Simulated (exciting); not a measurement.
Two BSE runs for the Cd L₃ edge of CdCl2, space group P1. Run A: exciting, all-electron LAPW+lo, LDA, exchange and screened direct term (singlet BSE), 4×3×3 shifted k points, 31 conduction bands, |G+q| up to 3 bohr⁻¹ (2 in the exchange term), full RPA screening with nempty = 59, Lorentzian half width 1.25 eV. Run B has a fault in its input.

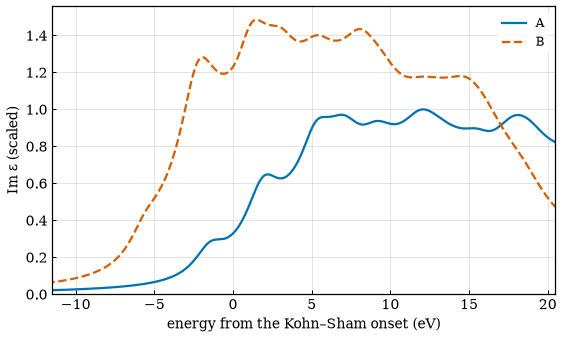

Energy from the Kohn–Sham onset, core level to the lowest empty state found on the meshes used; one zero for both, scaled to A's maximum.

**Question.** What most likely went wrong in run B?

The basis cutoff rgkmax is far too low (basis cutoff rgkmax from 7 to 3.5). The spectrum differs from run A by 74 % r.m.s. Moving the earlier curve by -7.5 eV leaves 40 %. The highest maximum lies at 1.5 eV (1.48), against 12.1 eV (1.00). The first bright state moves from -1.45 to -5.62 eV. The lowest bare transition of this run lies at -4.44 eV, against 0.53. A small basis shifts bands and core levels against each other. Other settings could leave a like mark; this is the change that was made.

Measured cost of this study's runs, whether or not they are used above (exciting, LDA, LAPW, CdCl2, 3 atoms), all on 4 MPI ranks of Intel Xeon 6975P-C (Granite Rapids), shared host:

| run | k-mesh | empty bands | runs | wall time |
| --- | --- | --- | --- | --- |
| SCF | 4×4×3 | – | 2 | 24 s each |
| core-level BSE | 4×3×3 | 31 | 1 | 12 min |
| SCF (altered settings) | 4×4×3 | – | 1 | 20 s |
| core-level BSE (altered settings) | 4×3×3 | 31 | 1 | 11 min |

Each time is that of one step. Some steps read the files of earlier runs, which need not all be listed here.

[Hosts, paths, dates, database ids (printed as entryN), source tags and the programs' standing remarks are cut or masked in the printed files.]
